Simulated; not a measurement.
# Single-point calculation of CaNi$_{2}$Si$_{2}$

- system: CaNi$_{2}$Si$_{2}$ (I4/mmm, 5 atoms in the cell)
- method: DFT PBE, scalar-relativistic, plane waves, PAW, no spin polarisation

The structure derives from an entry of the Crystallography Open Database. It belongs to a series of runs on one base structure; here: volume nm: 1.06 V/V0. Figures and captions count atoms from 1; the log counts them from 0 in places.

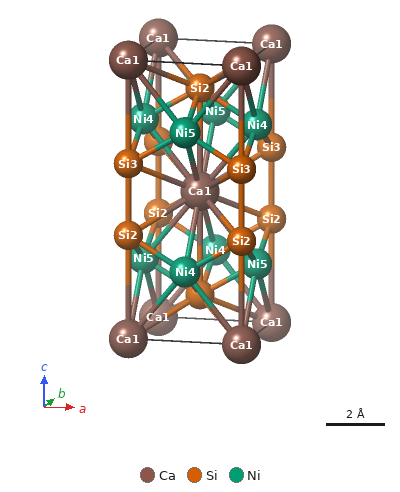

**Figure 1.** The structure (ball-and-stick view of the cell 2 times as large as that of the calculation, set on its symmetry axes, seen slightly off an axis; atoms are numbered from 1 in the order of the input).

**Input file**
```yaml
crystal:
  lattice:
    - [-2.0325981615, 2.0325981615, 4.9308476092]
    - [2.0325981615, -2.0325981615, 4.9308476092]
    - [2.0325981615, 2.0325981615, -4.9308476092]
  atoms:
    - { symbol: Ca, position: [0.0, 0.0, 0.0] }
    - { symbol: Si, position: [0.3711, 0.3711, 0.0] }
    - { symbol: Si, position: [0.6289, 0.6289, 0.0] }
    - { symbol: Ni, position: [0.25, 0.75, 0.5] }
    - { symbol: Ni, position: [0.75, 0.25, 0.5] }
basis:
  ecutwfc: 420
kpoints:
  mp_grid: { grid: [12, 12, 12] }
hamiltonian:
  xc: pbe
scf:
  occupations: { method: gaussian, width: 0.1 }
  lower_state_search: "off"
output:
  forces: true
  stress: true
  eigenvalues: true
  write_density: true
  write_potential: true
  elf: true
  volumetric_format: npy
```

Launched with:
```bash
dft run input.yaml --threads 1 --pin off --max-ram 2560MiB --backend cpu --events-out ev --progress --plain --runs-dir out
```

**Output**
```
Engine: dft, aarch64-unknown-linux-gnu
Pseudopotentials: kind: paw
Pseudopotential: Ca, paw, valence charge 10, recommended cutoff 420 eV (normal), Ca.paw
Pseudopotential: Si, paw, valence charge 4, recommended cutoff 420 eV (normal), Si.paw
Pseudopotential: Ni, paw, valence charge 18, recommended cutoff 420 eV (normal), Ni.paw
Functional definition: PBE
  parameter kappa = 0.804
  parameter beta = 0.06672455060314922
  exchange = pbe_x(kappa = kappa, mu = beta*pi^2/3)
  correlation = pbe_c(beta = beta)
Crystal: 5 atoms, lattice volume = 81.486 Å³
Basis set: ecut = 420 eV, 1637 PW (Γ), exchange–correlation on 80×80×80 points (8 copies of the dense FFT grid, shifted against one another)
Bands: 33, of which v1, the nominal top of the filled ones, is band 27 counted from 1 (26 counted from 0)
Symmetry: 16 space group operations
Space group: I4/mmm (ITA 139), of the structure as read, at distance tolerance 4.3e-5 Å
k-points: 163 of 1728
Non-local potential: Ca, projectors of the file, l = 0: 3, l = 1: 2, l = 2: 2
Non-local potential: Si, projectors of the file, l = 0: 2, l = 1: 2, l = 2: 2
Non-local potential: Ni, projectors of the file, l = 0: 3, l = 1: 2, l = 2: 3, l = 3: 1
PAW form: soft (Blöchl's): semilocal exchange-correlation on the pseudo side does not see the compensation charge
PAW one-centre angular grid: Ca, 110 points (default); XC on 64 Gauss nodes
PAW one-centre angular grid: Si, 110 points (default); XC on 64 Gauss nodes
PAW one-centre angular grid: Ni, 590 points (default); XC on 64 Gauss nodes
Initial density: superposition of atomic densities (neutral atoms: chi_scale 0, normalization atom), corrected by the library's trained network
Initial wavefunctions: pseudopotential atomic-orbital guess
Functional: x = pbe(κ = 0.804, μ = 0.2195149727645171), c = pbe(β = 0.06672455060314922)
SCF iter   1: F=—  HF=-14771.075404 eV  |F-HF|=—  |Δ(HF+E_count)|=         —  Δρ=3.09e-3  dr2=6.21e-3  ethr=1.77e-3  ⟨swp⟩=7.1  Hψ=24610  notcnv=0
preconditioner: auto → Kerker (q_TF=auto, 2.547 Å⁻¹)  [metal: Δε(μ)=0.011 eV  Ē_g=9.017 eV  σ=0.100 eV  W_gap=0.06  n_scr=30 (ndim 8)  ℏωp=24.7 eV  f_vac=0.000  D(μ)=2.79/eV (n_scr^D=22)]
SCF iter   2: F=—  HF=-14771.075865 eV  |F-HF|=—  |Δ(HF+E_count)|=   4.62e-4  Δρ=1.29e-3  dr2=1.08e-3  ethr=1.15e-5  ⟨swp⟩=2.0  Hψ=10493  notcnv=0
SCF iter   3: F=—  HF=-14771.075812 eV  |F-HF|=—  |Δ(HF+E_count)|=   5.37e-5  Δρ=5.49e-4  dr2=3.05e-4  ethr=2.00e-6  ⟨swp⟩=1.0  Hψ=5290  notcnv=0
SCF iter   4: F=—  HF=-14771.075804 eV  |F-HF|=—  |Δ(HF+E_count)|=   7.36e-6  Δρ=1.18e-4  dr2=2.17e-5  ethr=5.64e-7  ⟨swp⟩=2.0  Hψ=7457  notcnv=0
SCF iter   5: F=—  HF=-14771.075803 eV  |F-HF|=—  |Δ(HF+E_count)|=   1.79e-6  Δρ=8.42e-5  dr2=4.75e-6  ethr=4.01e-8  ⟨swp⟩=2.0  Hψ=7493  notcnv=0
SCF iter   6: F=—  HF=-14771.075803 eV  |F-HF|=—  |Δ(HF+E_count)|=   5.35e-8  Δρ=3.72e-5  dr2=9.57e-7  ethr=8.80e-9  ⟨swp⟩=1.0  Hψ=5200  notcnv=0
SCF iter   7: F=-14771.075803 eV  HF=-14771.075803 eV  |F-HF|=3.22e-8  |Δ(HF+E_count)|=   7.64e-8  Δρ=6.18e-6  dr2=3.85e-8  ethr=1.85e-10  ⟨swp⟩=8.8  Hψ=37427  notcnv=0
SCF 1 converged in 7 iterations: F = -14771.075803 eV  dr2 = 3.85e-8
  greatest PAW one-centre occupation: 1.000 electrons in one spin orbital (limit 2), on the Ni atom at site 4 (counted from 0), in its partial waves of l = 1
SCF converged after 7 iterations
Free energy (F): -14771.075803 eV
Harris-Foulkes:  -14771.075803 eV  (|F-HF|=3.22e-8)
Internal energy: -14771.061817 eV  (E = F + TS)
E sigma→0 (E₀):  -14771.068810 eV
Entropy (-TS):   -0.013986 eV (-2.797 meV/atom)
Fermi energy:    10.789057 eV
--- Per-component energies (eV) ---
  E_band       = -893.104040
  E_kinetic    = 926.472851
  E_local      = -10731.689450  (includes V_loc(G=0)·N_el)
  E_nonlocal   = 1386.948882
  E_hartree    = 4568.317395
  E_xc         = -418.237002
  E_vxc        = -484.770507  (∫ρ·V_xc dr)
  E_paw        = -5146.497243  (= ΣΔE_a)
  E_vpaw       = -1126.683476  (= ΣTr[D̂ρ^β])
  E_aug_tail   = 0.001016  (compensation charges beyond the density's cutoff)
  E_ewald      = -5356.378267
  E_smearing   = -0.013986  (= −TS)
  E_closure    = -0.000000  (closes the sum)
  Σ components = -14771.075803   (vs F -14771.075803, Δ=0.00e0)
--- Forces (eV/Å), atoms counted from 1 ---
  atom   1  Ca    -0.00000000     0.00000000     0.00000000
  atom   2  Si    -0.00000000    -0.00000000    -0.35153690
  atom   3  Si     0.00000000    -0.00000000     0.35153690
  atom   4  Ni     0.00000000    -0.00000000     0.00000000
  atom   5  Ni     0.00000000    -0.00000000     0.00000000
  max |Σ_I F_I| component: 1.11e-16 eV/Å
--- Stress (GPa, compression-positive) ---
       -5.796987       0.000000       0.000000
        0.000000      -5.796987      -0.000000
       -0.000000       0.000000      -5.446618
  P = ⅓ Tr σ = -5.6802 GPa (-56.802 kbar)
--- Band table (eV; the first three rows and the last of 163) ---
  k-point 0: bands = ["-92.3957", "-92.3929", "-52.8234", "-52.8234", "-52.8027", "-52.8027", "-52.7617", "-52.7579", "-29.5340", "-10.5803", "-10.5803", "-10.5651", "0.3984", "4.4076", "5.8255", "7.7224", "7.7224", "8.0520", "8.3238", "8.7435", "8.7435", "9.2151", "9.4524", "9.4787", "9.9764", "10.0501", "10.0501", "11.7552", "12.6322", "12.6322", "14.2390", "14.8759", "15.0016"]
  k-point 1: bands = ["-92.3956", "-92.3930", "-52.8235", "-52.8219", "-52.8042", "-52.8026", "-52.7616", "-52.7580", "-29.5335", "-10.5854", "-10.5841", "-10.5641", "0.5088", "4.3874", "5.9068", "7.5876", "7.7421", "8.1086", "8.2964", "8.5434", "8.8603", "9.1876", "9.4052", "9.4604", "9.5758", "9.9665", "10.3034", "11.3113", "12.1696", "13.2459", "14.7814", "14.9252", "15.0510"]
  k-point 2: bands = ["-92.3954", "-92.3933", "-52.8239", "-52.8178", "-52.8084", "-52.8023", "-52.7612", "-52.7583", "-29.5323", "-10.5985", "-10.5946", "-10.5614", "0.8234", "4.3404", "6.0869", "7.3242", "7.7970", "7.9213", "8.2119", "8.2793", "9.1112", "9.1411", "9.2877", "9.3318", "9.3797", "9.7445", "10.3965", "10.7510", "11.5465", "14.2598", "14.9264", "15.2166", "15.9110"]
  k-point 162: bands = ["-92.3957", "-92.3929", "-52.8234", "-52.8234", "-52.8027", "-52.8027", "-52.7617", "-52.7579", "-29.5338", "-10.5804", "-10.5804", "-10.5746", "1.6322", "1.8898", "6.6988", "7.8476", "7.8476", "8.0742", "8.3988", "8.4516", "8.4516", "8.8197", "9.4589", "9.9764", "10.0023", "10.0023", "11.7693", "11.9844", "14.0055", "14.2052", "14.2052", "14.3322", "14.7859"]
```

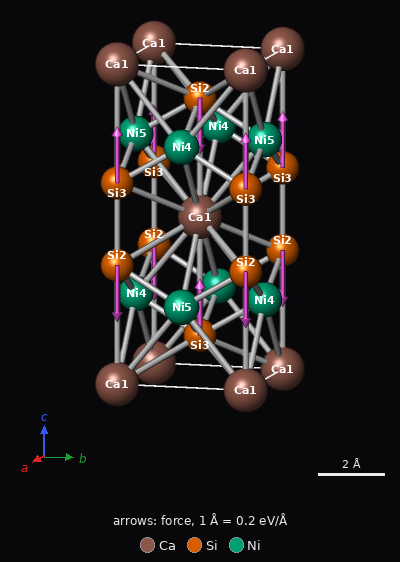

**Figure 2.** Forces on the atoms as pink arrows (ball-and-stick view of the cell 2 times as large as that of the calculation, set on its symmetry axes, seen slightly off an axis; atoms are numbered from 1 in the order of the input). The largest act on Si2, Si3 (0.35 eV/Å). The geometry is not a stationary point of this energy.

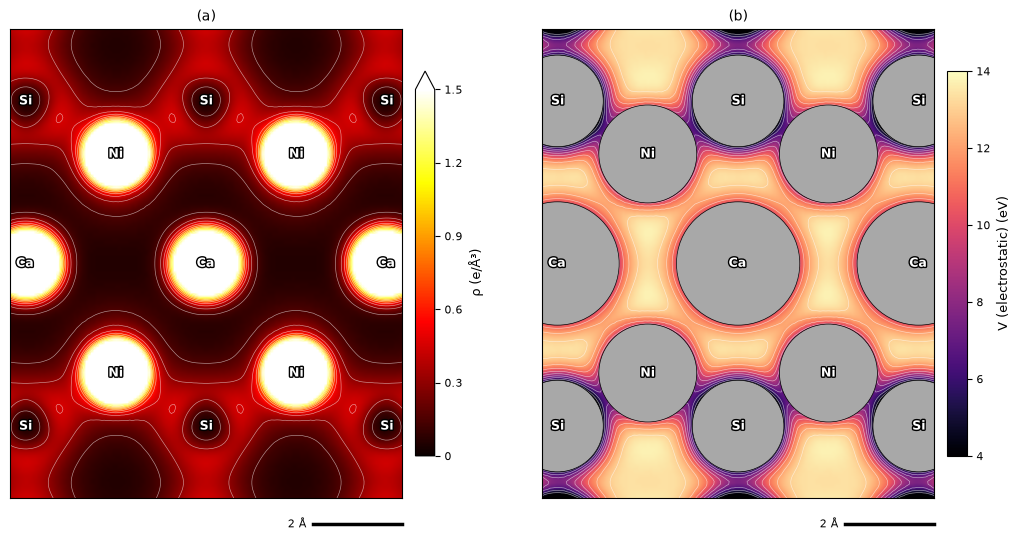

**Figure 3.** (a) valence pseudo-density; (b) electrostatic potential energy of an electron on the (010) plane of the conventional cell. Grey discs, where drawn, cover atomic cores. The section cuts through Ca, Si and Ni sites. Si–Ni (2.36 Å): ρ at the midpoint is about 0.44 e/Å³. Ca–Ni (3.20 Å): ρ at the midpoint is about 0.1 e/Å³. Away from the nuclei the density in this plane falls to 0.06 e/Å³ at its lowest. Outside the cores the potential energy rises away from the atoms and is highest about 1.8 Å from the nearest atoms; outside the discs it spans about 9 eV, and its zero is arbitrary. In a PAW calculation such maps are meaningful between the atoms, not at the nuclei.

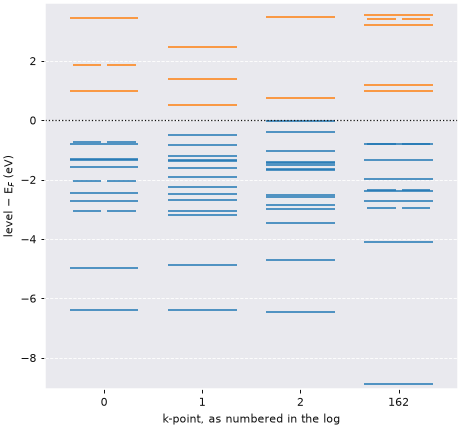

**Figure 4.** Kohn–Sham levels near the Fermi level (dotted) at the few k-points that the log prints; levels within 0.02 eV of each other stand side by side. The system is metallic on the full mesh.

**Results in brief**

```csv
quantity,value
outcome,converged
space group (tolerance 0.01 Å),I4/mmm (139)
electrons treated,54
free energy,−14771.0758 eV
Fermi energy,10.789 eV
gap on the k-point mesh,none (metallic)
pressure,−5.68 GPa
largest force (length of the vector),0.352 eV/Å
hardware,"1 thread of Arm Neoverse V1, 24 GiB of memory available, shared host"
wall time,40 s
peak memory,0.58 GiB
```

**Notes**

The run has no spin polarisation, so a magnetic state may lie lower. The cell is under a tension of 5.7 GPa at this level, so it is not at its equilibrium volume.
